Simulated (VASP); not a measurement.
# VASP on HfFe3Si2: levels and jobs varied, part 4 of 4

How do the results for HfFe3Si2 move with the method? The cell is invented: it takes the structure of a Materials Project entry for FeGe (space group 191 there), with some of its atoms replaced by other elements, volume scaled by an estimate. It may not be a known or stable phase. Left out of this account: 3 further runs (ase eos and density of states: it ended without a result to show; orbitals: starting orbitals for a run that is left out).

VASP 6.6.1, plane waves and PAW; the level of theory is named at each step.

So far, pressure (GPa): step 2 (relaxation of the start cell, PBE) 0.0205; step 3 (second relaxation, PBE) -0.0480; step 4 (reference run, PBE) -0.0553; step 5 (density, ELF and potential (BLYP)) 4.93.

**6. Optical spectrum (M06-L + D2, cell compressed), changed input**

This step: M06-L with D2, spin-polarised from a ferromagnetic start; plane waves and PAW (Hf_pv, Fe, Si); invented cell (VASP 6.6.1).

LOPTICS sums transitions from filled to empty bands. NBANDS is raised for it. A dispersion term adds the long-range attraction that semilocal functionals lack. D2 adds a pairwise C6 term with fixed coefficients. Some settings are moved from the usual, to see what they do.

The input, INCAR:

```
SYSTEM = HfFe3Si2
PREC = Accurate
ENCUT = 450
EDIFF = 1E-06
NELM = 100
ISMEAR = 2
SIGMA = 0.2
LREAL = Auto
ALGO = Normal
METAGGA = M06L
IVDW = 10
LASPH = .TRUE.
ISPIN = 2
MAGMOM = 0 3 3 3 0 0
LMAXMIX = 4
LORBIT = 11
LWAVE = .FALSE.
LCHARG = .FALSE.
KPAR = 2
LOPTICS = .TRUE.
NEDOS = 1500
CSHIFT = 0.1
NBANDS = 69
```

The input, POSCAR:

```
HfFe3Si2
1.0
    5.0591238692      0.0000000466      0.0000000000
   -2.5295613607      4.3813296438      0.0000000000
    0.0000000000      0.0000000000      3.6134597429
Hf Fe Si
1 3 2
Direct
    0.0000000000      0.0000000000      0.0000000000
    0.5000000000      0.0000000000      0.0000000000
    0.5000000000      0.5000000000      0.0000000000
    0.0000000000      0.5000000000      0.0000000000
    0.3333333300      0.6666666700      0.5000000000
    0.6666666700      0.3333333300      0.5000000000
```

The input, KPOINTS:

```
Automatic mesh
0
Gamma
3 3 4
0 0 0
```

Potentials, in the order of the species: Hf_pv, Fe and Si (PBE family, release 64).

Run with:

```
$ mpirun -np 2 vasp_std
```

The log of the run:

```text
[banner, memory and clock lines left out]
running    2 mpi-ranks, on    1 nodes
[...]
|                                                                             |
|               ----> ADVICE to this user running VASP <----                  |
|                                                                             |
|     You have a (more or less) 'small supercell' and for smaller cells       |
|     it is recommended to use the reciprocal-space projection scheme!        |
|     The real-space optimization is not efficient for small cells and it     |
|     is also less accurate ...                                               |
|     Therefore, set LREAL=.FALSE. in the INCAR file.                         |
|                                                                             |

|                                                                             |
|               ----> ADVICE to this user running VASP <----                  |
|                                                                             |
|     You enforced a specific xc type in the INCAR file but a different       |
|     [... a line on the potential file left out ...]
|     I HOPE YOU KNOW WHAT YOU ARE DOING!                                     |
|                                                                             |

|                                                                             |
|     EEEEEEE  RRRRRR   RRRRRR   OOOOOOO  RRRRRR      ###     ###     ###     |
|     E        R     R  R     R  O     O  R     R     ###     ###     ###     |
|     E        R     R  R     R  O     O  R     R     ###     ###     ###     |
|     EEEEE    RRRRRR   RRRRRR   O     O  RRRRRR       #       #       #      |
|     E        R   R    R   R    O     O  R   R                               |
|     E        R    R   R    R   O     O  R    R      ###     ###     ###     |
|     EEEEEEE  R     R  R     R  OOOOOOO  R     R     ###     ###     ###     |
|                                                                             |
|     vdw_forces_G: ERROR unsupported xc-functional:                          |
|      please define parameter VDW_S6 for this functional                     |
|                                                                             |
|       ---->  I REFUSE TO CONTINUE WITH THIS SICK JOB ... BYE!!! <----       |
|                                                                             |

1
1
```

Elapsed: 2.8 s, on 2 MPI ranks of AMD EPYC 9R14 (Zen 4), shared host.

The run ended with an error.

VASP's message: “vdw_forces_G: ERROR unsupported xc-functional: please define parameter VDW_S6 for this functional”. No number of this run is used.

Settings moved from the usual: LREAL = Auto, k-mesh = 3×3×4 and ENCUT = 450.

**7. Total energy, forces and stress (MS2, through ASE), changed input**

This step: MS2, spin-polarised from a ferromagnetic start; plane waves and PAW (Hf_pv, Fe, Si); invented cell (VASP 6.6.1).

A single point gives energy, forces and stress at these settings. Some settings are moved from the usual, to see what they do.

The input, run.py:

```python
import numpy as np
from ase.calculators.vasp import Vasp
from ase.io import read
from ase.dft.bandgap import bandgap

atoms = read('HfFe3Si2.cif')

calc = Vasp(
    pp='PBE',
    prec='High',
    encut=400,
    ediff=1e-06,
    nelm=100,
    ismear=0,
    sigma=0.02,
    lreal=False,
    algo='Normal',
    metagga='MS2',
    lasph=True,
    ispin=2,
    lmaxmix=4,
    lorbit=11,
    lwave=False,
    lcharg=False,
    kpar=2,
    isif=2,
    pp_version='64',
    setups={'Hf': '_pv', 'Fe': '', 'Si': ''},
    kpts=(6, 6, 7),
    gamma=True,
    txt='vasp.out',
    magmom=[0.0, 3.0, 3.0, 3.0, 0.0, 0.0],
)
atoms.calc = calc

print("energy (eV):", round(atoms.get_potential_energy(), 6))
print("Fermi level (eV):", round(calc.get_fermi_level(), 4))
print("forces (eV/A):")
print(np.round(atoms.get_forces(), 4))
print("stress (GPa, Voigt, tension positive):", np.round(atoms.get_stress() * 160.21766, 3))
print("magnetic moment (muB):", round(atoms.get_magnetic_moment(), 3))
gap, p1, p2 = bandgap(calc, direct=False)
print("gap on the mesh (eV):", round(gap, 4))
```

The input, HfFe3Si2.cif:

```cif
data_HfFe3Si2
_cell_length_a 5.12843534
_cell_length_b 5.12843534
_cell_length_c 3.66296534
_cell_angle_alpha 90.00000000
_cell_angle_beta 90.00000000
_cell_angle_gamma 120.00000000
_space_group_name_H-M_alt 'P6/mmm'
_space_group_name_Hall '-P 6 2'
_space_group_IT_number 191
loop_
_space_group_symop_operation_xyz
'x,y,z'
'-x,-y,-z'
'x-y,x,z'
'-x+y,-x,-z'
'-y,x-y,z'
'y,-x+y,-z'
'-x,-y,z'
'x,y,-z'
'-x+y,-x,z'
'x-y,x,-z'
'y,-x+y,z'
'-y,x-y,-z'
'-y,-x,-z'
'y,x,z'
'-x,-x+y,-z'
'x,x-y,z'
'-x+y,y,-z'
'x-y,-y,z'
'y,x,-z'
'-y,-x,z'
'x,x-y,-z'
'-x,-x+y,z'
'x-y,-y,-z'
'-x+y,y,z'
loop_
_atom_site_label
_atom_site_type_symbol
_atom_site_symmetry_multiplicity
_atom_site_Wyckoff_symbol
_atom_site_fract_x
_atom_site_fract_y
_atom_site_fract_z
_atom_site_occupancy
Hf1 Hf 1 a 0.0000000000 0.0000000000 0.0000000000 1
Fe1 Fe 3 f 0.5000000000 0.0000000000 0.0000000000 1
Si1 Si 2 d 0.3333333333 0.6666666667 0.5000000000 1
```

Run with:

```
$ export ASE_VASP_COMMAND="mpirun -np 2 vasp_std"
$ python run.py
```

The log of the run:

```text
energy (eV): -48.038131
Fermi level (eV): 7.0906
forces (eV/A):
[[ 0.  0. -0.]
 [ 0.  0. -0.]
 [ 0.  0. -0.]
 [ 0.  0. -0.]
 [-0. -0. -0.]
 [ 0.  0.  0.]]
stress (GPa, Voigt, tension positive): [ 5.31   5.31   1.136 -0.     0.     0.   ]
magnetic moment (muB): 2.369
gap on the mesh (eV): 0.0
```

It took 3.8 min on 2 MPI ranks; peak memory 0.35 GiB; 7.6 min of CPU time.

ASE turned this into the INCAR:

```
ENCUT = 400.000000
SIGMA = 0.020000
EDIFF = 1.00e-06
ALGO = Normal
METAGGA = MS2
PREC = High
ISIF = 2
ISMEAR = 0
ISPIN = 2
KPAR = 2
LMAXMIX = 4
LORBIT = 11
NELM = 100
MAGMOM = 1*0.0000 3*3.0000 2*0.0000
LASPH = .TRUE.
LCHARG = .FALSE.
LWAVE = .FALSE.
LREAL = .FALSE.
```

ASE turned this into the KPOINTS:

```
KPOINTS created by Atomic Simulation Environment
0
Gamma
6 6 7
0 0 0
```

vasp.out:

```text
[banner, memory and clock lines left out]
running    2 mpi-ranks, on    1 nodes
 distrk:  each k-point on    1 cores,    2 groups
 distr:  one band on    1 cores,    1 groups

 POSCAR found type information on POSCAR HfFeSi
 POSCAR found :  3 types and       6 ions
 [... a notice as in an earlier step ...]

 LDA part: xc-table for (None), standard interpolation
 POSCAR, INCAR and KPOINTS ok, starting setup
 FFT: planning ... GRIDC
 FFT: planning ... GRID_SOFT
 FFT: planning ... GRID
 WAVECAR not read
 entering main loop
       N       E                     dE             d eps       ncg     rms          rms(c)
DAV:   1     0.246004957305E+03    0.24600E+03   -0.14810E+04  3360   0.119E+03
DAV:   2    -0.555239902456E+02   -0.30153E+03   -0.28896E+03  3360   0.350E+02
DAV:   3    -0.820586513363E+02   -0.26535E+02   -0.24213E+02  4490   0.102E+02
DAV:   4    -0.835180536913E+02   -0.14594E+01   -0.14419E+01  5110   0.250E+01
DAV:   5    -0.835418721360E+02   -0.23818E-01   -0.23796E-01  4814   0.344E+00    0.101E+02
DAV:   6    -0.108371791785E+03   -0.24830E+02   -0.53158E+02  4780   0.268E+02    0.850E+01
DAV:   7    -0.453071691131E+02    0.63065E+02   -0.29782E+02  4670   0.176E+02    0.176E+01
DAV:   8    -0.485036329911E+02   -0.31965E+01   -0.17787E+01  4810   0.255E+01    0.222E+01
DAV:   9    -0.483962337431E+02    0.10740E+00   -0.23794E+00  5206   0.107E+01    0.197E+01
DAV:  10    -0.481466418682E+02    0.24959E+00   -0.19763E+00  5220   0.965E+00    0.101E+01
DAV:  11    -0.481181099339E+02    0.28532E-01   -0.53681E-01  5158   0.704E+00    0.639E+00
DAV:  12    -0.480770164000E+02    0.41094E-01   -0.24317E-01  5228   0.459E+00    0.496E+00
DAV:  13    -0.480470307779E+02    0.29986E-01   -0.48614E-02  5010   0.127E+00    0.305E+00
DAV:  14    -0.480373151658E+02    0.97156E-02   -0.71449E-02  5084   0.133E+00    0.117E+00
DAV:  15    -0.480383424823E+02   -0.10273E-02   -0.12883E-02  4546   0.981E-01    0.723E-01
DAV:  16    -0.480387135377E+02   -0.37106E-03   -0.20524E-03  4938   0.295E-01    0.648E-01
DAV:  17    -0.480384094568E+02    0.30408E-03   -0.16805E-03  4896   0.260E-01    0.286E-01
DAV:  18    -0.480384333382E+02   -0.23881E-04   -0.22631E-04  5226   0.125E-01    0.833E-02
DAV:  19    -0.480384694824E+02   -0.36144E-04   -0.16957E-04  5428   0.103E-01    0.726E-02
DAV:  20    -0.480384549851E+02    0.14497E-04   -0.92694E-05  4608   0.600E-02    0.523E-02
DAV:  21    -0.480384572055E+02   -0.22204E-05   -0.69811E-06  4324   0.199E-02    0.283E-02
DAV:  22    -0.480384560460E+02    0.11595E-05   -0.36651E-06  3202   0.131E-02    0.163E-02
DAV:  23    -0.480384565425E+02   -0.49650E-06   -0.23506E-06  2306   0.109E-02
   1 F= -.48038457E+02 E0= -.48038131E+02  d E =-.651713E-03  mag=     2.3693
```

From OUTCAR (step 7):

```text
   NELECT =      42.0000    total number of electrons

 E-fermi :   7.0906

 spin component 1
 k-point     1 :       0.0000    0.0000    0.0000
  band No.  band energies     occupation
    ...
     19       5.7743      1.00000
     20       5.8834      1.00000
     21       5.9440      1.00000
     22       5.9444      1.00000
     23       6.6737      1.00000
     24       8.1185      0.00000
     25       8.7633      0.00000
     26       8.7636      0.00000
     27      10.4898      0.00000
     28      10.4898      0.00000
    ...

 k-point     2 :       0.1667    0.0000    0.0000
  band No.  band energies     occupation
    ...
     18       5.5316      1.00000
     19       5.6057      1.00000
     20       5.8176      1.00000
     21       5.9171      1.00000
     22       6.8070      1.00000
     23       7.2133      0.00000
     24       8.1742      0.00000
     25       8.7845      0.00000
     26       8.7951      0.00000
     27      10.2996      0.00000
    ...

  Total       -2.7649817     -2.7649817     -0.5915158     -0.0000000     -0.0000000     -0.0000000
  in kB      -53.0969572    -53.0969572    -11.3590950     -0.0000000     -0.0000000     -0.0000000
  external PRESSURE =     -39.1843365 kB  Pullay stress =       0.0000000 kB

 POSITION                                       TOTAL-FORCE (eV/Angst)
 -----------------------------------------------------------------------------------
      0.00000      0.00000      0.00000         0.000000      0.000000     -0.000000
      2.56422      0.00000      0.00000         0.000000      0.000000     -0.000000
      1.28211      2.22068      0.00000         0.000000      0.000000     -0.000000
     -1.28211      2.22068      0.00000         0.000000      0.000000     -0.000000
     -0.00000      2.96090      1.83148        -0.000000     -0.000000     -0.000000
      2.56422      1.48045      1.83148         0.000000      0.000000      0.000000
 -----------------------------------------------------------------------------------
    total drift:                                0.000000     -0.000000     -0.000000

  FREE ENERGIE OF THE ION-ELECTRON SYSTEM (eV)
  ---------------------------------------------------
  free  energy   TOTEN  =       -48.0384565425 eV

  energy  without entropy=      -48.0378048297  energy(sigma->0) =      -48.03813069

 magnetization (x)
# of ion       s       p       d       tot
------------------------------------------
    1       -0.010  -0.018  -0.291  -0.319
    2        0.007   0.011   0.954   0.972
    3        0.007   0.011   0.954   0.972
    4        0.007   0.011   0.954   0.972
    5       -0.011  -0.022   0.000  -0.032
    6       -0.011  -0.022   0.000  -0.032
--------------------------------------------------
tot         -0.010  -0.028   2.571   2.533

[... 3 parts as in an earlier step ...]

[... 19 further parts left out ...]
```

PREC = High changes the FFT grids. At this level the cell is under a tension of 3.9 GPa, so at these settings it is away from equilibrium.

Numbers from this step:

```
electronic steps                                  : 23
electrons                                         : 42
bands                                             : 30
free energy (TOTEN)                               : -48.04 eV
energy at zero smearing                           : -48.04 eV
Fermi energy                                      : 7.091 eV
pressure                                          : -3.918 GPa
moment of the cell, from the last line of the log : 2.369 μB
```

Spin moment in the PAW sphere by atom:

```
atom  spin moment in the PAW sphere (μB)
 Hf1                              -0.319
 Fe2                               0.972
 Fe3                               0.972
 Fe4                               0.972
 Si5                              -0.032
 Si6                              -0.032
```

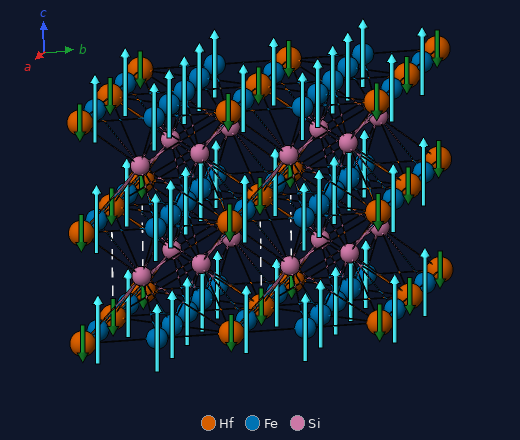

Spin moment in the PAW sphere as arrows, the longest 0.972 μB. Up and down stand for the sign. Arrows give size and sign along the axis of quantisation, drawn up and down the page. Each arrow also spans its atom, so small moments look longer than they are. The two directions have two colours. 2×2×2 cells are drawn. Some periodic images of atoms are drawn too.

The pressure is -3.92 GPa and the largest force 0.000 eV/Å, so the cell is not at a minimum at these settings.

**8. Outcome**

| Property | Result |
| --- | --- |
| relaxed volume (PBE, 6×6×7 mesh, ferromagnetic start) | 13.91 Å³/atom |
| relaxed conventional cell a, b, c (PBE, 6×6×7 mesh, ferromagnetic start) | 5.128, 5.128, 3.663 Å; angles 90.0, 90.0, 120.0° |
| space group after relaxing, within 0.02 Å (held by the run) (PBE, 6×6×7 mesh, ferromagnetic start) | P6/mmm (No. 191) |
| pressure (PBE, 6×6×7 mesh, ferromagnetic start) | -0.0553 GPa |
| moment of the cell (PBE, 6×6×7 mesh, ferromagnetic start) | 1.83 μB |
| largest site moment (PBE, 6×6×7 mesh, ferromagnetic start) | 0.751 μB on Fe2 |
| pressure (BLYP, 6×6×7 mesh, ferromagnetic start) | 4.93 GPa (xx, yy, zz: 5.77, 5.77, 3.25) |
| moment of the cell (BLYP, 6×6×7 mesh, ferromagnetic start) | -1.69 μB |
| largest site moment (BLYP, 6×6×7 mesh, ferromagnetic start) | -0.678 μB on Fe2 |

In words: Total energies from different functionals or data sets have different zeros and can't be compared. Not obtained: optical spectrum (M06-L + D2, cell compressed), changed input, because the run was refused. Relaxation of the start cell: Of the spin moment in the PAW sphere by atom, the largest in size is 0.0010 μB, on Fe2. Second relaxation: The cell grew by 0.7 % in volume. Second relaxation: Of the spin moment in the PAW sphere by atom, the largest in size is 0.751 μB, on Fe2. Density, ELF and potential (BLYP): Of the spin moment in the PAW sphere by atom, the largest in size is -0.678 μB, on Fe2. Total energy, forces and stress (MS2, through ASE), changed input: Of the spin moment in the PAW sphere by atom, the largest in size is 0.972 μB, on Fe2. Spin-orbit coupling is left out, and with elements this heavy it would split and shift bands near the Fermi level. Only the typed magnetic starts were tried, so the magnetic ground state may differ and with it the other results. No search among competing phases was made. All values are for a static lattice at zero temperature.

[Lines on the potential files, build, host, timing and source positions are cut from VASP's logs without a mark.]

[Logs are printed without paths, hosts, clocks, repeated set-up lines and the standing remarks that a program may print on its own settings, such as how far it seeks lower states.]

[Hosts, paths, dates, database ids (printed as entryN), source tags and the programs' standing remarks are cut or masked in the printed files.]

[A measured line is paired with the nearest computed mode of its activity, which favours agreement.]

[In band tables of VASP the shares of atoms and orbitals are scaled to a sum of 1 inside the atoms' spheres.]
